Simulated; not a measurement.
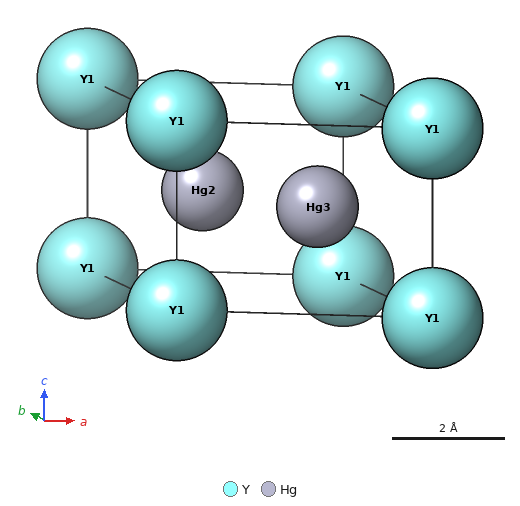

Fig. 1: The structure as given in the input (spheres-only view of the cell of the calculation, seen slightly off an axis; atoms are numbered from 1 in the order of the input). An atom can appear more than once, as a periodic image.

**Field-gradient calculation of YHg₂**

System: YHg₂ (P6/mmm, 3 atoms in the cell).
Method: DFT, PBEsol, all-electron PAW with datasets made for the crystal, scalar-relativistic, no spin polarisation.

The structure derives from an entry of the Crystallography Open Database. Its volume is 0.94 times that of the source entry. It belongs to a series of runs on one base structure; here: volume scaled by 0.94, crystal datasets. Figures and captions count atoms from 1; the log counts them from 0 in places.

**Output**
```
hamiltonian.pseudopotentials.datasets: crystal makes datasets for this crystal and solves the spheres of its atoms anew in each pass: cutoff 280.0 eV, the density's 1120.0 eV; recipe d0959133b8ea.33, for an error of 0.50 meV an atom under PBE, 1.5 meV for the cell; an energy difference from a run of another recipe may be off by several times the error for the cell, under r2SCAN by more, where some 0.1 meV an atom stays at smaller errors; Y in spheres of 1.376 Å, 11 of its electrons in bands; Hg in spheres of 1.344 Å, 12 of its electrons in bands
band count auto-derived: 23 (N_el = 35.0; filled up to band 18; 22 by the electrons, moments and atoms)
Y, Hg: output.efg is read without spin–orbit coupling, which moves field gradients at and beside such atoms by some per cent and up to a factor of two; PAW files take it under magnetization.noncollinear and magnetization.spin_orbit
Engine: dft, aarch64-unknown-linux-gnu
Pseudopotentials: kind: all_electron
Pseudopotential: Y, paw, valence charge 11, recommended cutoff 280 eV (normal), crystal/all_electron/pbesol/scalar/gaussian/Y, Koelling and Harmon's equation, gaussian nucleus
Pseudopotential: Hg, paw, valence charge 12, recommended cutoff 280 eV (normal), crystal/all_electron/pbesol/scalar/gaussian/Hg, Koelling and Harmon's equation, gaussian nucleus
Functional definition: PBEsol
  exchange = pbesol_x
  correlation = pbesol_c
Crystal: 3 atoms, lattice volume = 65.522 Å³
Basis set: ecut = 280 eV, 693 PW (Γ), exchange–correlation on 54×54×40 points (8 copies of the dense FFT grid, shifted against one another)
Bands: 23, of which v1, the nominal top of the filled ones, is band 18 counted from 1 (17 counted from 0)
Symmetry: 24 space group operations
Space group: P6/mmm (ITA 191), of the structure as read, at distance tolerance 4.0e-5 Å
k-points: 98 of 1200
Non-local potential: Y, projectors of the file, l = 0: 2, l = 1: 2, l = 2: 1
Non-local potential: Hg, projectors of the file, l = 0: 1, l = 1: 1, l = 2: 2
PAW form: soft (Blöchl's): semilocal exchange-correlation on the pseudo side does not see the compensation charge
PAW one-centre angular grid: Y, 590 points (default); XC on its mesh's 1893 points in the sphere
PAW one-centre angular grid: Hg, 590 points (default); XC on its mesh's 1805 points in the sphere
Initial density: superposition of atomic densities (neutral atoms: chi_scale 0, normalization atom)
Initial wavefunctions: pseudopotential atomic-orbital guess
Functional: x = pbesol(κ = 0.804, μ = 0.12345679012345678), c = pbesol(β = 0.046)
iter 1 solved again at ethr=1.05e-2 eV; its pass at ethr=1.00e-1 eV (dr2=3.67e0 eV) is discarded
SCF iter   1: F=—  HF=-1159437.160332 eV  |F-HF|=—  |Δ(HF+E_count)|=         —  Δρ=6.30e-2  dr2=3.78e0  ethr=1.05e-2  ⟨swp⟩=2.0  Hψ=11253  notcnv=0
preconditioner: auto → Kerker (q_TF=auto, 2.458 Å⁻¹)  [metal: Δε(μ)=0.020 eV  Ē_g=11.669 eV  σ=0.030 eV  W_gap=0.17  n_scr=20 (ndim 8)  ℏωp=26.4 eV  f_vac=0.000  D(μ)=1.94/eV (n_scr^D=8)]
SCF iter   2: F=—  HF=-1159436.509346 eV  |F-HF|=—  |Δ(HF+E_count)|=   6.51e-1  Δρ=3.44e-2  dr2=1.16e0  ethr=1.05e-2  ⟨swp⟩=2.0  Hψ=4508  notcnv=0
iter 3 solved again at ethr=4.94e-5 eV; its pass at ethr=3.31e-3 eV (dr2=1.73e-2 eV) is discarded
SCF iter   3: F=—  HF=-1159436.097014 eV  |F-HF|=—  |Δ(HF+E_count)|=   4.12e-1  Δρ=6.57e-3  dr2=1.85e-2  ethr=4.94e-5  ⟨swp⟩=3.6  Hψ=11550  notcnv=0  defer=1
SCF iter   4: F=—  HF=-1159436.137074 eV  |F-HF|=—  |Δ(HF+E_count)|=   4.01e-2  Δρ=3.31e-3  dr2=4.39e-3  ethr=4.94e-5  ⟨swp⟩=3.1  Hψ=6011  notcnv=0  defer=1
SCF iter   5: F=—  HF=-1159436.141296 eV  |F-HF|=—  |Δ(HF+E_count)|=   4.22e-3  Δρ=6.21e-4  dr2=2.25e-4  ethr=1.25e-5  ⟨swp⟩=3.1  Hψ=4840  notcnv=0  defer=3
SCF iter   6: F=—  HF=-1159436.141262 eV  |F-HF|=—  |Δ(HF+E_count)|=   3.39e-5  Δρ=1.96e-4  dr2=3.53e-5  ethr=6.42e-7  ⟨swp⟩=3.1  Hψ=5059  notcnv=0  defer=1
SCF iter   7: F=—  HF=-1159436.141260 eV  |F-HF|=—  |Δ(HF+E_count)|=   2.28e-6  Δρ=4.40e-5  dr2=1.58e-6  ethr=1.01e-7  ⟨swp⟩=3.1  Hψ=4203  notcnv=0  defer=2
SCF iter   8: F=—  HF=-1159436.141260 eV  |F-HF|=—  |Δ(HF+E_count)|=   6.85e-8  Δρ=1.20e-5  dr2=1.25e-7  ethr=4.51e-9  ⟨swp⟩=3.1  Hψ=4332  notcnv=0  defer=2
SCF iter   9: F=-1159436.141260 eV  HF=-1159436.141260 eV  |F-HF|=1.26e-8  |Δ(HF+E_count)|=   3.38e-8  Δρ=5.07e-6  dr2=1.94e-8  ethr=3.56e-10  ⟨swp⟩=3.2  Hψ=5309  notcnv=0  defer=1
SCF 1 converged in 9 iterations: F = -1159436.141259 eV  dr2 = 1.94e-8
  Residual-converged pass: ⟨swp⟩=3.6  Hψ=4743  notcnv=0  max |occ|·‖R‖ = 6.5e-6 eV (tolerance 6.5e-6 eV)  dr2=2.06e-8  dr2_onsite=1.02e-8  max |Δocc| = 1.8e-9
  greatest PAW one-centre occupation: 0.991 electrons in one spin orbital (limit 2), on the Y atom at site 0 (counted from 0), in its partial waves of l = 0
SCF converged after 9 iterations
Free energy (F): -1159436.141259 eV
Harris-Foulkes:  -1159436.141259 eV  (|F-HF|=1.26e-8)
Internal energy: -1159436.135489 eV  (E = F + TS)
E sigma→0 (E₀):  -1159436.138374 eV
Entropy (-TS):   -0.005770 eV (-1.923 meV/atom)
Past the cutoff: the bands carry plane waves up to 1.75 times it, of which those up to 1.5 times it add -0.000320 eV an atom, each by itself; the spheres take 0.000363 eV an atom off the energy for waves past 1.75 times it
By the cutoff:   a pressure is off by up to 0.007 GPa (1.2 times the spheres' own share and the shells' term, over an atom's volume, and 0.004 GPa: a bound that held against runs at twice the plane waves)
Past the cutoffs: a stress includes 0.0007 GPa for waves and charges beyond them, in addition to the slope of what the spheres take
In the spheres:  the bands' charges fall short by 5.8e-7 e at most (sound up to 1e-3)
Fermi energy:    19.286611 eV
--- Per-component energies (eV) ---
  E_band       = 273.923747
  E_kinetic    = 570.045934
  E_local      = -1270.378363  (includes V_loc(G=0)·N_el)
  E_nonlocal   = 608.309037
  E_hartree    = 630.258483
  E_xc         = -259.981404
  E_vxc        = -296.442789  (∫ρ·V_xc dr)
  E_paw        = -1162389.365139  (= ΣΔE_a)
  E_vpaw       = -6283.812419  (= ΣTr[D̂ρ^β])
  E_ewald      = -3010.714640
  E_smearing   = -0.005770  (= −TS)
  E_closure    = 5685.690603  (closes the sum)
  Σ components = -1159436.141259   (vs F -1159436.141259, Δ=0.00e0)
  The terms above E_closure are by the made datasets' own strengths, without shells solved beside the bands.
--- Forces (eV/Å), atoms counted from 1 ---
  atom   1  Y      0.00000000     0.00000000     0.00000000
  atom   2  Hg     0.00000000     0.00000000     0.00000000
  atom   3  Hg    -0.00000000    -0.00000000     0.00000000
  max |Σ_I F_I| component: 3.70e-17 eV/Å
--- Stress (GPa, compression-positive) ---
        8.580091       0.000000       0.000000
        0.000000       8.580091       0.000000
        0.000000       0.000000       2.348618
  P = ⅓ Tr σ = 6.5029 GPa (65.029 kbar)
--- PAW observables at the nuclei: V_zz in 10²¹ V/m², potentials from the cell's mean, atoms counted from 1 ---
  atom   1  Y  V_zz =    -1.363126   η = 0.0000   by run symmetry: allowed
            electrostatic potential = -5720.654435 V   contact ρ = 443213.780823 e/Å³
  atom   2  Hg V_zz =   +34.252927   η = 0.0000   by run symmetry: allowed
            electrostatic potential = -16793.320873 V   contact ρ = 14102793.216033 e/Å³
  atom   3  Hg V_zz =   +34.252927   η = 0.0000   by run symmetry: allowed
            electrostatic potential = -16793.320873 V   contact ρ = 14102793.216033 e/Å³
--- Band table (eV; the first three rows and the last of 98) ---
  k-point 0: bands = ["-23.6535", "-3.6963", "-3.6963", "-3.4943", "9.5752", "10.8637", "11.2174", "11.2174", "11.4437", "11.4437", "11.6337", "11.6337", "11.8992", "12.3906", "12.3906", "18.3496", "18.3496", "19.1840", "20.2715", "22.7450"]
  k-point 1: bands = ["-23.6511", "-3.6928", "-3.6928", "-3.5259", "9.6374", "10.9476", "11.2125", "11.2125", "11.4091", "11.4091", "11.6201", "11.6201", "11.9615", "12.3811", "12.3811", "18.4862", "18.4862", "19.3053", "20.3257", "22.3986"]
  k-point 2: bands = ["-23.6447", "-3.6832", "-3.6832", "-3.6112", "9.7957", "11.1824", "11.1824", "11.2157", "11.3357", "11.3357", "11.5829", "11.5829", "12.1357", "12.3554", "12.3554", "18.8789", "18.8789", "19.4947", "20.4962", "21.8039"]
  k-point 97: bands = ["-23.6175", "-3.9281", "-3.6671", "-3.6631", "10.2728", "10.6519", "10.7398", "10.7694", "11.4290", "11.5943", "12.4603", "12.5545", "12.5714", "13.2901", "14.6308", "15.0863", "18.2459", "18.4888", "18.6106", "22.4518"]
```

This output came from the following input.

**Input file**
```yaml
crystal:
  lattice:
    - [4.6736065117, 0.0, 0.0]
    - [-2.3368032559, 4.0474619665, 0.0]
    - [0.0, 0.0, 3.4638164804]
  atoms:
    - { symbol: "Y", position: [0.0, 0.0, 0.0] }
    - { symbol: Hg, position: [0.3333333333, 0.6666666667, 0.5] }
    - { symbol: Hg, position: [0.6666666667, 0.3333333333, 0.5] }
kpoints:
  mp_grid: { grid: [10, 10, 12] }
scf:
  occupations: { method: fermi_dirac, width: 0.03 }
hamiltonian:
  xc: pbesol
  pseudopotentials: { kind: all_electron, datasets: crystal }
output:
  forces: true
  stress: true
  eigenvalues: true
  efg: { contact_densities: true }
```

Command:
```bash
dft run input.yaml --threads 1 --pin off --max-ram 4096MiB --backend cpu --events-out ev --progress --plain --runs-dir out
```

**Key numbers**

| quantity | value |
| --- | --- |
| outcome | converged |
| space group (tolerance 0.01 Å) | P6/mmm (191) |
| electrons in bands (core shells apart) | 35 |
| free energy | −1159436.1413 eV |
| Fermi energy | 19.287 eV |
| pressure | 6.50 GPa |
| field gradient V_zz (10²¹ V/m²) | Y −1.36, Hg 34.25, Hg 34.25 |
| largest force (length of the vector) | under 0.001 eV/Å |
| hardware | 1 thread of Arm Neoverse V1, 112 GiB of memory available, shared host |
| wall time | 25 s |
| peak memory | 0.67 GiB |

**Notes**

Warnings of the run: the field gradients leave out spin–orbit coupling. Spin–orbit coupling is left out, which matters for Hg.
